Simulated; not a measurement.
# The band structure of TiO₂

Rutile (TiO₂) (space group P4₂/mnm, No. 136), with a = 4.592 Å and c = 2.957 Å. The plot shows bands taken from a PBEsol calculation by the program (a plane-wave cutoff of 588 eV and 6 × 6 × 10 k-points). Dots are the computed points. Zero is the top of the valence band.

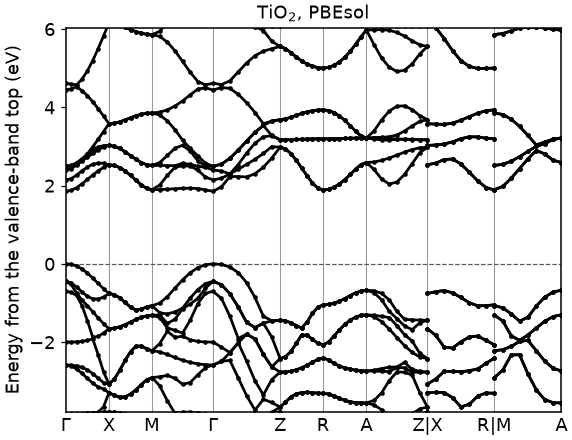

**Where on the path does the valence band peak?** At Γ.

**Where does the lowest empty state lie?** At Γ.

**Is the gap on this path direct, and how large is it?** Direct, 1.85 eV.

Gaps from PBEsol tend to fall short of measured ones, often by a third or more.

What the underlying runs cost (PBEsol, TiO2, 6 atoms, k-mesh 6×6×10, cutoff 588 eV), all on 4 threads of Arm Neoverse N1, shared host:

| run | dense mesh | wall time |
| --- | --- | --- |
| SCF | – | 5.7 s |
| SCF, dense-mesh levels and bands, from a saved state | 10×10×14 | 15 s |
